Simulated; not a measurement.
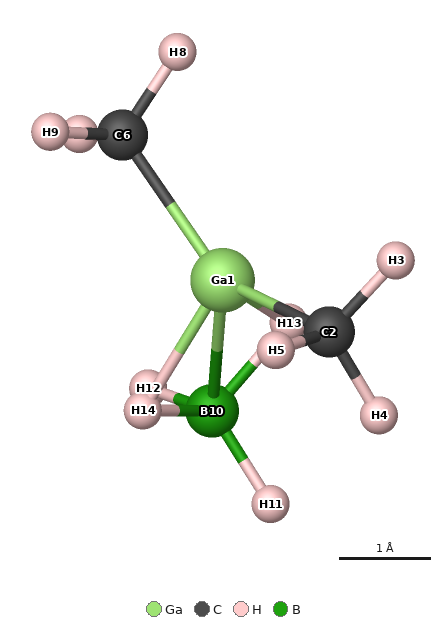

**Figure 1.** The structure (ball-and-stick view, seen at a tilt; atoms are numbered from 1 in the order of the input). Sticks mark near contacts. Bond lengths as drawn: B–Ga 2.22 Å, B–H 1.21 to 1.29 Å, C–Ga 1.95 Å, C–H 1.10 Å and Ga–H 1.80 Å.

**Run report: C2H10BGa, single-point calculation**

System: C2H10BGa (GaMe2(k2-BH4)).
Method: RKS PBE0-D4/def2-TZVP.

The geometry comes from this level: r2SCAN-D4/def2-SVP.

**What the program printed**
```
Functional definition: PBE0
  name "PBE0"
  cite "Adamo & Barone, J. Chem. Phys. 110, 6158 (1999) doi:10.1063/1.478522"
  cite "Perdew, Burke & Ernzerhof, Phys. Rev. Lett. 77, 3865 (1996) doi:10.1103/PhysRevLett.77.3865"
  parent pbe
  parameter a = 0.25
  parameter kappa = 0.804
  parameter beta = 0.06672455060314922
  exchange = (1 - a)*pbe_x(kappa = kappa, mu = beta*pi^2/3) + a*exact_x
  correlation = pbe_c(beta = beta)
these checks for a lower state are left out or cut short: starts
1382 factors; their error is unknown
mean field evaluation 1: about -55279.8840 eV, gradient 1.2e2 eV
mean field evaluation 2: about -55281.7337 eV, gradient 2.5e0 eV
mean field evaluation 4: about -55281.9304 eV, gradient 3.2e-1 eV
mean field evaluation 8: about -55281.9306 eV, gradient 1.0e-5 eV
mean field -55281.93056119 eV, -2031.5734766853 hartree, gradient 1.0e-5 eV, S^2 0.000000; 0 other end points of the search recorded, 0 dependent functions left out
reference -55281.93059765 eV, -2031.5734780251 hartree; 29, 29 occupied and 172, 172 virtual orbitals, 1382 factors
Total energy: -55282.14573585 eV, -2031.5813842082 hartree
Checks for a lower state left out: starts
```

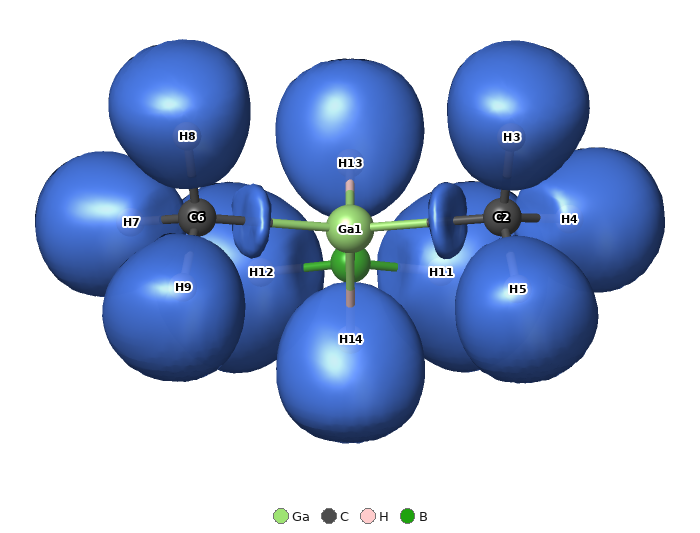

**Figure 2.** Isosurface of the ELF at 0.85 (blue), seen from the side. Only the valence region is drawn (cores and ρ < 0.01 e/Å³ removed). Values along some short contacts: C–Ga (1.95 Å): the ELF peaks at about 0.90 in the valence shell of C, 0.7 Å from its nucleus, and is about 0.55 at the midpoint. Ga–B (2.22 Å): the ELF peaks at about 0.55 in the valence shell of B, 0.9 Å from its nucleus, and is about 0.40 at the midpoint.

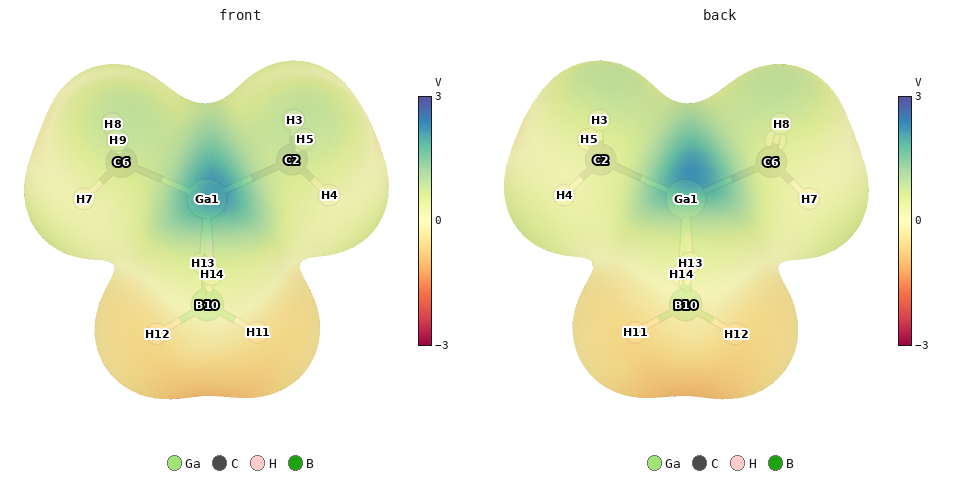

**Figure 3.** The electrostatic potential painted on the density surface at 0.002 e/bohr³, seen face on and from behind; red is negative and blue positive.

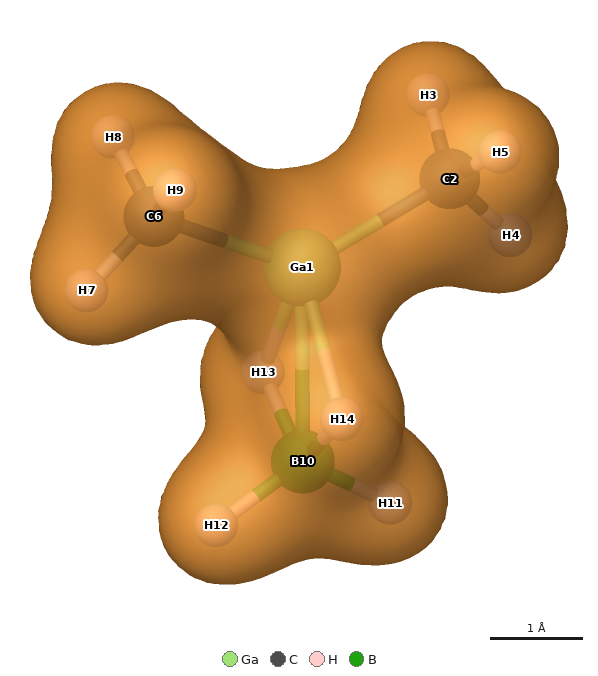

**Figure 4.** Isosurface of the total electron density at 0.2 e/Å³ (orange), seen at a tilt. At this value the surface is in one piece. On the grid the lowest density along these lines, outside the cores, is 0.79 e/Å³ (C–Ga, 1.95 Å), 0.45 e/Å³ (Ga–B, 2.22 Å), 1.8 e/Å³ (C–H, 1.10 Å) and 1.2 e/Å³ (B–H, 1.21 Å).

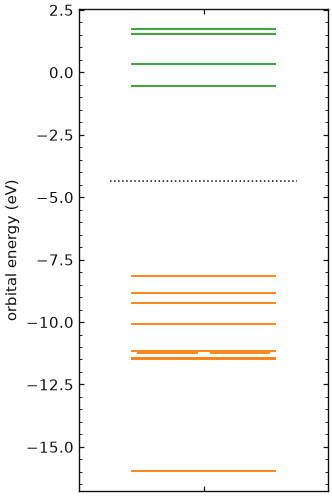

**Figure 5.** Orbital energies near the frontier; the dotted line parts filled from empty levels, and levels within 0.02 eV of each other stand side by side. Highest filled −8.14 eV, lowest empty −0.53 eV, 7.61 eV apart.

This output came from the following input.

**Input**
```yaml
crystal:
  periodic: [false, false, false]
  atoms:
    - {symbol: Ga, position_ang: [0.157159, -0.146054, 0.110831]}
    - {symbol: C, position_ang: [-0.344744, -0.614488, 1.940343]}
    - {symbol: H, position_ang: [-0.302070, -1.704141, 2.095465]}
    - {symbol: H, position_ang: [-1.360947, -0.263756, 2.173505]}
    - {symbol: H, position_ang: [0.353364, -0.154018, 2.658428]}
    - {symbol: C, position_ang: [1.725456, -0.598134, -0.963618]}
    - {symbol: H, position_ang: [1.626858, -0.212074, -1.988908]}
    - {symbol: H, position_ang: [1.868784, -1.689386, -1.009727]}
    - {symbol: H, position_ang: [2.635973, -0.167275, -0.516384]}
    - {symbol: B, position_ang: [-1.312804, 1.145376, -0.928717]}
    - {symbol: H, position_ang: [-2.320986, 1.487169, -0.354080]}
    - {symbol: H, position_ang: [-1.099224, 1.503362, -2.064367]}
    - {symbol: H, position_ang: [-1.306629, -0.143414, -0.936819]}
    - {symbol: H, position_ang: [-0.320169, 1.556832, -0.215952]}
basis:
  gaussian: {orbitals: def2-TZVP, initial_orbitals: start.molden}
hamiltonian: {xc: pbe0, dispersion: d4}
scf: {omitted_lower_state_checks: [starts]}
output: {orbitals: {seedname: orbitals}}
```

Launch command:
```bash
dft run in.yaml --threads 2 --pin off --events-out ev --progress --plain --max-ram 32768MiB --backend cpu
```

**Summary**

```json
{"quantity": "outcome", "value": "converged"}
{"quantity": "total energy", "value": "−55282.1457 eV"}
{"quantity": "mean-field energy", "value": "−55281.9306 eV"}
{"quantity": "dispersion energy", "value": "−0.2151 eV"}
{"quantity": "SCF solution under orbital rotations", "value": "stable"}
{"quantity": "HOMO", "value": "−8.14 eV"}
{"quantity": "LUMO", "value": "−0.53 eV"}
{"quantity": "hardware", "value": "2 CPU threads, shared host"}
{"quantity": "wall time", "value": "3.8 s (CPU time 7.2 s)"}
{"quantity": "peak memory", "value": "0.54 GiB"}
```

Hardware used: 2 threads of AMD EPYC 7R13. The machine was shared, and the program was a development build.
